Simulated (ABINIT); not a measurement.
# How the form of the self-energy moves the gap of CaS (Oldhamite), part 2 of 2

How much does the gap of CaS (Oldhamite) depend on the approximation to the self-energy?

ABINIT 10.8.3; PBE and many-body steps on it, plane waves. Known limits of the many-body steps: not at the basis limit.

So far. Step 5 (G0W0, Hybertsen-Louie plasmon pole): Against G0W0 in ABINIT (6×6×6 mesh, 199 bands, screening to 228.6 eV, Godby-Needs plasmon pole), the gap moves by +0.051 eV. Step 6 (G0W0, von der Linden-Horsch plasmon pole): Against G0W0 in ABINIT (6×6×6 mesh, 199 bands, screening to 228.6 eV, Godby-Needs plasmon pole), the gap moves by +0.166 eV.

The database entry behind the starting cell differs from later determinations by our own check (0.1 to 0.3 % short, probably kX units), so it need not match the best structure at ambient conditions.

## 7. G0W0, Engel-Farid plasmon pole

Level of this step: G0W0 on PBE, plane waves, norm-conserving pseudopotentials (ABINIT).

Input file run.abi:

```
acell 3*1.0 Angstrom
rprim 
  -0.000000000000 2.843000000000 2.843000000000
  2.843000000000 -0.000000000000 2.843000000000
  2.843000000000 2.843000000000 -0.000000000000
ntypat 2
znucl 20 16
natom 2
typat 1 2
xred 
  0.000000000000 0.000000000000 0.000000000000
  0.500000000000 0.500000000000 0.500000000000
pp_dirpath "pseudos"
pseudos "Ca.upf, S.upf"
ecut 28
ngkpt 6 6 6
nshiftk 1
shiftk 0 0 0
kptopt 1
chksymbreak 0
istwfk *1
occopt 1
irdwfk 1
optdriver 4
nband 199
gwcalctyp 0
ecutsigx 28
symsigma 1
nkptgw 2
kptgw 
  0.0000000000 0.0000000000 0.0000000000
  0.5000000000 0.5000000000 0.0000000000
bdgw 
  6 11
  7 10
ecuteps 8.4
irdscr 1
ppmodel 4
indata_prefix "in"
outdata_prefix "out"
tmpdata_prefix "tmp"
```

Launch:

```sh
$ OMP_NUM_THREADS=1 mpirun -n 4 abinit run.abi > log
```

Log:

```text
.Version 10.8.3 of ABINIT. v10.8.2 released Aug 2026.

 Symmetries : space group Fm -3 m (#225); Bravais cF (face-center cubic)
[... echo of the input left out ...]
== DATASET  1 ==================================================================
-   mpi_nproc: 4, omp_nthreads: 1 (-1 if OMP is not activated)

--- !DatasetInfo
iteration_state: {dtset: 1, }
dimensions: {natom: 2, nkpt: 16, mband: 199, nsppol: 1, nspinor: 1, nspden: 1, mpw: 2210, }
cutoff_energies: {ecut:  28.0, pawecutdg:  -1.0, }
[...]
Band     E0 <VxcDFT>   SigX SigC(E0)      Z dSigC/dE  Sig(E)    E-E0       E
[...]
9   6.569 -10.205  -5.492  -3.995   0.830  -0.205  -9.609   0.596   7.166
       10   9.816 -15.060  -8.148  -4.927   0.808  -0.237 -13.455   1.604  11.420

== END DATASET(S) ==============================================================
================================================================================

 -outvars: echo values of variables after computation  --------
           etotal      0.0000000000E+00
            nband         199
             nkpt          16
          spgroup         225
 [... the other variables as echoed above ...]

 Calculation completed.
```

Run time: 25 s. Hardware: 4 MPI ranks of Arm Neoverse V1, shared host; peak memory 1.7 GiB.

Numbers from this step:

| Quantity | Value |
| --- | --- |
| G0W0 gap on the points computed | 4.415 eV |
| starting gap on the mesh | 2.353 eV |
| k of the valence top | 0, 0, 0 |
| k of the conduction bottom | 0.5, 0.5, 0 |
| least direct G0W0 gap on the computed points | 5.308 eV |

Against G0W0 in ABINIT (6×6×6 mesh, 199 bands, screening to 228.6 eV, Godby-Needs plasmon pole), the gap moves by +0.130 eV.

## 8. One-shot Hartree-Fock

This step: one-shot Hartree-Fock on PBE, plane waves, norm-conserving pseudopotentials.

Changes to run.abi since step 7:

```diff
@@ -24,4 +24,4 @@
 optdriver 4
-nband 199
-gwcalctyp 0
+nband 12
+gwcalctyp 5
 ecutsigx 28
@@ -35,5 +35,4 @@
   7 10
-ecuteps 8.4
-irdscr 1
-ppmodel 4
+ixc_sigma 40
+fftgw 31
 indata_prefix "in"
```

Log:

```text
.Version 10.8.3 of ABINIT. v10.8.2 released Aug 2026.

 Symmetries : space group Fm -3 m (#225); Bravais cF (face-center cubic)
[... echo of the input left out ...]
== DATASET  1 ==================================================================
-   mpi_nproc: 4, omp_nthreads: 1 (-1 if OMP is not activated)

--- !DatasetInfo
iteration_state: {dtset: 1, }
dimensions: {natom: 2, nkpt: 16, mband: 12, nsppol: 1, nspinor: 1, nspden: 1, mpw: 2210, }
cutoff_energies: {ecut:  28.0, pawecutdg:  -1.0, }
[...]
Band     E0 <VxcDFT>   SigX SigC(E0)      Z dSigC/dE  Sig(E)    E-E0       E
[...]
9   6.569 -10.205  -5.492   0.000   1.000   0.000  -5.492   4.713  11.282
       10   9.816 -15.060  -8.148   0.000   1.000   0.000  -8.148   6.912  16.728

== END DATASET(S) ==============================================================
================================================================================

 -outvars: echo values of variables after computation  --------
           etotal      0.0000000000E+00
            nband          12
             nkpt          16
          spgroup         225
 [... the other variables as echoed above ...]

 Calculation completed.
```

Elapsed: 3 s, on 4 MPI ranks; peak memory 0.2 GiB.

Numbers from this step:

```
quasiparticle gap on the points computed              : 10.11 eV
starting gap on the mesh                              : 2.353 eV
k of the valence top                                  : 0, 0, 0
k of the conduction bottom                            : 0.5, 0.5, 0
least direct quasiparticle gap on the computed points : 11.30 eV
```

Against G0W0 in ABINIT (6×6×6 mesh, 199 bands, screening to 228.6 eV, Godby-Needs plasmon pole), the gap moves by +5.825 eV.

## 9. Screening, 6×6×6 mesh, 199 bands, screening to 228.6 eV

This step: RPA screening on PBE, plane waves, norm-conserving pseudopotentials.

Changes to run.abi since step 8:

```diff
@@ -23,16 +23,14 @@
 irdwfk 1
-optdriver 4
-nband 12
-gwcalctyp 5
-ecutsigx 28
-symsigma 1
-nkptgw 2
-kptgw 
-  0.0000000000 0.0000000000 0.0000000000
-  0.5000000000 0.5000000000 0.0000000000
-bdgw 
-  6 11
-  7 10
-ixc_sigma 40
-fftgw 31
+optdriver 3
+nband 199
+ecuteps 8.4
+inclvkb 2
+awtr 1
+symchi 1
+gwcalctyp 2
+nfreqre 16
+freqremax 40 eV
+nfreqim 8
+spmeth 1
+nomegasf 120
 indata_prefix "in"
```

Log:

```text
.Version 10.8.3 of ABINIT. v10.8.2 released Aug 2026.

 Symmetries : space group Fm -3 m (#225); Bravais cF (face-center cubic)
[... echo of the input left out ...]
== DATASET  1 ==================================================================
-   mpi_nproc: 4, omp_nthreads: 1 (-1 if OMP is not activated)

--- !DatasetInfo
iteration_state: {dtset: 1, }
dimensions: {natom: 2, nkpt: 16, mband: 199, nsppol: 1, nspinor: 1, nspden: 1, mpw: 2210, }
cutoff_energies: {ecut:  28.0, pawecutdg:  -1.0, }
electrons: {nelect:   1.60000000E+01, charge:   0.00000000E+00, occopt:   1.00000000E+00, tsmear:   1.00000000E-02, }

 SCREENING: Calculation of the susceptibility and dielectric matrices

 Based on a program developped by R.W. Godby, V. Olevano, G. Onida, and L. Reining.
 Incorporated in ABINIT by V. Olevano, G.-M. Rignanese, and M. Torrent.
.Using double precision arithmetic ; gwpc =  8

[... cell and pseudopotentials left out ...]
--------------------------------------------------------------------------------

 ==== K-mesh for the wavefunctions ====
 Number of points in the irreducible wedge :    16
[... list of points left out ...]
 Together with 48 symmetry operations and time-reversal symmetry
 yields   216 points in the full Brillouin Zone.

 ==== Q-mesh for the screening function ====
 Number of points in the irreducible wedge :    16
[... list of points left out ...]
 Together with 48 symmetry operations and time-reversal symmetry
 yields   216 points in the full Brillouin Zone.

 setmesh: FFT mesh size selected  =    27x   27x   27
          total number of points  =        19683

 vcoul_init : cutoff-mode = AUXILIARY_FUNCTION
 q-points for optical limit:   1
     1)      0.000010    0.000020    0.000030

- screening: taking advantage of time-reversal symmetry
- Maximum band index for partially occupied states nbvw = 8
- Remaining bands to be divided among processors   nbcw = 191
- Number of bands treated by each node ~47

 Number of electrons calculated from density =   16.0000; Expected =   16.0000
 average of density, n =  0.051590
 r_s =    1.6664
 omega_plasma =   21.9097 [eV]

 calculating chi0 at frequencies [eV] :
  1    0.000000E+00    0.000000E+00
  2    2.666667E+00    0.000000E+00
  3    5.333333E+00    0.000000E+00
[...]
23    0.000000E+00    5.580027E+01
 24    0.000000E+00    7.856738E+01

--------------------------------------------------------------------------------
  q-point number  1        q = ( 0.000000, 0.000000, 0.000000) [r.l.u.]
--------------------------------------------------------------------------------
[... chi0 elements left out ...]
  [... further frequencies ...]

 No. of calculated frequencies >  15, stop printing
 For q-point:  0.000010 0.000020 0.000030
  dielectric constant =   4.8040
  dielectric constant without local fields =   5.6633

  Average fulfillment of the sum rule on Im[epsilon] for q-point    1 :     82.77  [%]
[... wings left out ...]
  q-point number  2        q = ( 0.166667, 0.000000, 0.000000) [r.l.u.]
--------------------------------------------------------------------------------
[... chi0 elements left out ...]
  [... further frequencies ...]

 No. of calculated frequencies >  15, stop printing
  Average fulfillment of the sum rule on Im[epsilon] for q-point    2 :     85.94  [%]

 [... 14 further q-points ...]
```

Elapsed: 14 min, on 4 MPI ranks; peak memory 2.2 GiB; 55 min of CPU time.

Numbers from this step:

| Property | Result |
| --- | --- |
| ε∞ with local fields, on this mesh, along the program's q direction | 4.804 |
| the same without local fields | 5.663 |
| plasma frequency | 21.91 eV |
| plane waves in the screening matrix | 339 |

## 10. G0W0, contour deformation

This step: G0W0 on PBE, plane waves, norm-conserving pseudopotentials.

Changes to run.abi since step 9:

```diff
@@ -23,14 +23,16 @@
 irdwfk 1
-optdriver 3
+optdriver 4
 nband 199
+gwcalctyp 2
+ecutsigx 28
+symsigma 1
+nkptgw 2
+kptgw 
+  0.0000000000 0.0000000000 0.0000000000
+  0.5000000000 0.5000000000 0.0000000000
+bdgw 
+  6 11
+  7 10
 ecuteps 8.4
-inclvkb 2
-awtr 1
-symchi 1
-gwcalctyp 2
-nfreqre 16
-freqremax 40 eV
-nfreqim 8
-spmeth 1
-nomegasf 120
+irdscr 1
 indata_prefix "in"
```

Log:

```text
.Version 10.8.3 of ABINIT. v10.8.2 released Aug 2026.

 Symmetries : space group Fm -3 m (#225); Bravais cF (face-center cubic)
[... echo of the input left out ...]
== DATASET  1 ==================================================================
-   mpi_nproc: 4, omp_nthreads: 1 (-1 if OMP is not activated)

--- !DatasetInfo
iteration_state: {dtset: 1, }
dimensions: {natom: 2, nkpt: 16, mband: 199, nsppol: 1, nspinor: 1, nspden: 1, mpw: 2210, }
cutoff_energies: {ecut:  28.0, pawecutdg:  -1.0, }
[...]
Band     E0 <VxcDFT>   SigX SigC(E0)      Z dSigC/dE  Sig(E)    E-E0       E
[...]
10   9.816 -15.060  -8.148  -4.728   0.764  -0.309 -13.392   1.668  11.484
       10   0.000   0.000   0.000  -0.000   0.000   0.000  -0.000  -0.000  -0.000

== END DATASET(S) ==============================================================
================================================================================

 -outvars: echo values of variables after computation  --------
           etotal      0.0000000000E+00
            nband         199
             nkpt          16
          spgroup         225
 [... the other variables as echoed above ...]

 Calculation completed.
```

The job ended after 35 s (4 MPI ranks; peak memory 2.8 GiB; 2.3 min of CPU time).

Numbers from this step:

```yaml
g0w0_gap_on_the_points_computed: 4.263 eV
starting_gap_on_the_mesh: 2.353 eV
k_of_the_valence_top: 0, 0, 0
k_of_the_conduction_bottom: 0.5, 0.5, 0
least_direct_g0w0_gap_on_the_computed_points: 5.134 eV
```

Against G0W0 in ABINIT (6×6×6 mesh, 199 bands, screening to 228.6 eV, Godby-Needs plasmon pole), the gap moves by −0.022 eV.

## 11. Screening, 6×6×6 mesh, 199 bands, screening to 228.6 eV

This step: RPA screening on PBE, plane waves, norm-conserving pseudopotentials.

Changes to run.abi since step 10:

```diff
@@ -23,16 +23,11 @@
 irdwfk 1
-optdriver 4
+optdriver 3
 nband 199
-gwcalctyp 2
-ecutsigx 28
-symsigma 1
-nkptgw 2
-kptgw 
-  0.0000000000 0.0000000000 0.0000000000
-  0.5000000000 0.5000000000 0.0000000000
-bdgw 
-  6 11
-  7 10
 ecuteps 8.4
-irdscr 1
+inclvkb 2
+awtr 1
+symchi 1
+gwcalctyp 1
+nfreqre 0
+nfreqim 16
 indata_prefix "in"
```

Log:

```text
.Version 10.8.3 of ABINIT. v10.8.2 released Aug 2026.

 Symmetries : space group Fm -3 m (#225); Bravais cF (face-center cubic)
[... echo of the input left out ...]
== DATASET  1 ==================================================================
-   mpi_nproc: 4, omp_nthreads: 1 (-1 if OMP is not activated)

--- !DatasetInfo
iteration_state: {dtset: 1, }
dimensions: {natom: 2, nkpt: 16, mband: 199, nsppol: 1, nspinor: 1, nspden: 1, mpw: 2210, }
cutoff_energies: {ecut:  28.0, pawecutdg:  -1.0, }
[...]
No. of calculated frequencies >  15, stop printing
 For q-point:  0.000010 0.000020 0.000030
  dielectric constant =   4.7054
  dielectric constant without local fields =   5.5360

  Average fulfillment of the sum rule on Im[epsilon] for q-point    1 :     82.76  [%]
[... wings left out ...]
  q-point number  2        q = ( 0.166667, 0.000000, 0.000000) [r.l.u.]
--------------------------------------------------------------------------------
[... chi0 elements left out ...]
  [... further frequencies ...]

 No. of calculated frequencies >  15, stop printing
  Average fulfillment of the sum rule on Im[epsilon] for q-point    2 :     85.94  [%]

 [... 14 further q-points ...]
```

The job ended after 26 min (4 MPI ranks; peak memory 1.8 GiB).

Numbers from this step:

| Property | Result |
| --- | --- |
| ε∞ with local fields, on this mesh, along the program's q direction | 4.705 |
| the same without local fields | 5.536 |
| plasma frequency | 21.91 eV |
| plane waves in the screening matrix | 339 |

## 12. G0W0, analytic continuation

This step: G0W0 on PBE, plane waves, norm-conserving pseudopotentials.

Changes to run.abi since step 11:

```diff
@@ -23,11 +23,18 @@
 irdwfk 1
-optdriver 3
+optdriver 4
 nband 199
+gwcalctyp 1
+ecutsigx 28
+symsigma 1
+nkptgw 2
+kptgw 
+  0.0000000000 0.0000000000 0.0000000000
+  0.5000000000 0.5000000000 0.0000000000
+bdgw 
+  6 11
+  7 10
 ecuteps 8.4
-inclvkb 2
-awtr 1
-symchi 1
-gwcalctyp 1
-nfreqre 0
-nfreqim 16
+irdscr 1
+nomegasi 12
+omegasimax 25 eV
 indata_prefix "in"
```

Log:

```text
.Version 10.8.3 of ABINIT. v10.8.2 released Aug 2026.

 Symmetries : space group Fm -3 m (#225); Bravais cF (face-center cubic)
[... echo of the input left out ...]
== DATASET  1 ==================================================================
-   mpi_nproc: 4, omp_nthreads: 1 (-1 if OMP is not activated)

--- !DatasetInfo
iteration_state: {dtset: 1, }
dimensions: {natom: 2, nkpt: 16, mband: 199, nsppol: 1, nspinor: 1, nspden: 1, mpw: 2210, }
cutoff_energies: {ecut:  28.0, pawecutdg:  -1.0, }
[...]
Band     E0 <VxcDFT>   SigX SigC(E0)      Z dSigC/dE  Sig(E)    E-E0       E
[...]
10   4.424 -15.060  -8.148  -4.733   0.796  -0.256 -13.347   1.713   6.136
       10   0.000   0.000   0.000  -0.048  -0.014  -0.022  -0.073  -0.073  -0.073

== END DATASET(S) ==============================================================
================================================================================

 -outvars: echo values of variables after computation  --------
           etotal      0.0000000000E+00
            nband         199
             nkpt          16
          spgroup         225
 [... the other variables as echoed above ...]

 Calculation completed.
```

Run time: 46 s. Hardware: 4 MPI ranks; peak memory 2.5 GiB; 3.1 min of CPU time.

Numbers from this step:

```yaml
g0w0_gap_on_the_points_computed: 4.293 eV
starting_gap_on_the_mesh: 2.353 eV
k_of_the_valence_top: 0, 0, 0
k_of_the_conduction_bottom: 0.5, 0.5, 0
least_direct_g0w0_gap_on_the_computed_points: 5.200 eV
```

Against G0W0 in ABINIT (6×6×6 mesh, 199 bands, screening to 228.6 eV, Godby-Needs plasmon pole), the gap moves by +0.008 eV.

## 13. Side by side

Times are wall times on 4 MPI ranks of Arm Neoverse V1, shared host, good to a factor of about two. A run's time includes the screening step that it read.

| run | mesh | bands | screening cutoff (eV) | DFT gap (eV) | gap on the mesh (eV) | direct (eV) | ε∞ used | time |
| --- | --- | --- | --- | --- | --- | --- | --- | --- |
| G0W0, Godby-Needs plasmon pole | 6×6×6 | 199 | 228.6 | 2.353 | 4.285 | 5.179 | 4.71 | 6.3 min |
| G0W0, Hybertsen-Louie plasmon pole | 6×6×6 | 199 | 228.6 | 2.353 | 4.336 | 5.237 | 4.71 | 6.3 min |
| G0W0, von der Linden-Horsch plasmon pole | 6×6×6 | 199 | 228.6 | 2.353 | 4.451 | 5.378 | 4.71 | 5.7 min |
| G0W0, Engel-Farid plasmon pole | 6×6×6 | 199 | 228.6 | 2.353 | 4.415 | 5.308 | 4.71 | 5.7 min |
| one-shot Hartree-Fock | 6×6×6 | - | - | 2.353 | 10.110 | 11.301 | - | 3 s |
| G0W0, contour deformation | 6×6×6 | 199 | 228.6 | 2.353 | 4.263 | 5.134 | 4.80 | 14 min |
| G0W0, analytic continuation | 6×6×6 | 199 | 228.6 | 2.353 | 4.293 | 5.200 | 4.71 | 27 min |

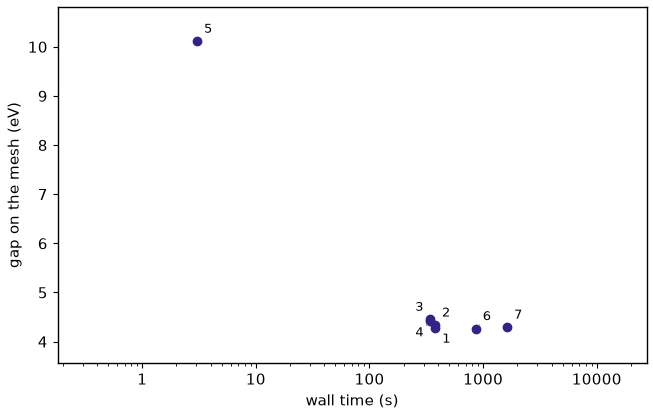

Result against wall time. Points are numbered: 1 G0W0, Godby-Needs plasmon ; 2 G0W0, Hybertsen-Louie plas; 3 G0W0, von der Linden-Horsc; 4 G0W0, Engel-Farid plasmon ; 5 one-shot Hartree-Fock; 6 G0W0, contour deformation; 7 G0W0, analytic continuatio.

## 14. Outcome

| Quantity | Value |
| --- | --- |
| G0W0, Godby-Needs plasmon pole | 4.285 eV |
| G0W0, Hybertsen-Louie plasmon pole | 4.336 eV |
| G0W0, von der Linden-Horsch plasmon pole | 4.451 eV |
| G0W0, Engel-Farid plasmon pole | 4.415 eV |
| one-shot Hartree-Fock | 10.110 eV |
| G0W0, contour deformation | 4.263 eV |
| G0W0, analytic continuation | 4.293 eV |
| known limits | not at the basis limit |

In words: G0W0, Hybertsen-Louie plasmon pole: +0.051 eV against G0W0, Godby-Needs plasmon pole. G0W0, von der Linden-Horsch plasmon pole: +0.166 eV against G0W0, Godby-Needs plasmon pole. G0W0, Engel-Farid plasmon pole: +0.130 eV against G0W0, Godby-Needs plasmon pole. One-shot Hartree-Fock: +5.825 eV against G0W0, Godby-Needs plasmon pole. G0W0, contour deformation: −0.022 eV against G0W0, Godby-Needs plasmon pole. G0W0, analytic continuation: +0.008 eV against G0W0, Godby-Needs plasmon pole. Bare exchange alone opens the gap to 10.11 eV; against G0W0, correlation takes back 5.82 eV. Bands and cutoff are finite, so the gap is not at the basis limit. The miss can reach some tenths of an eV and take either sign; the mesh is an error of its own. In the G0W0 runs levels were corrected at 2 k points alone, so a gap called «on the mesh» is the least over those, and an edge elsewhere would be missed.

[Paths, hosts, dates, memory and timing lines, banners, echoed tables and standing remarks are left out of the program output.]

[Logs are printed without paths, hosts, clocks, repeated set-up lines and the standing remarks that a program may print on its own settings, such as how far it seeks lower states.]

[Runs of the session that timed out or met a known fault of the program may be left out.]

[Hosts, paths, dates, database ids (printed as entryN), source tags and the programs' standing remarks are cut or masked in the printed files.]

[G0W0 gaps are taken among the corrected bands and points alone; a level outside them can change the order at an edge.]

[Where the unnamed code stands beside ABINIT at settings called matched, ABINIT's density can come from a denser mesh and the files from another edition; pairs whose starting gaps differed by over 0.03 eV were left out, so agreement reads better than it is.]
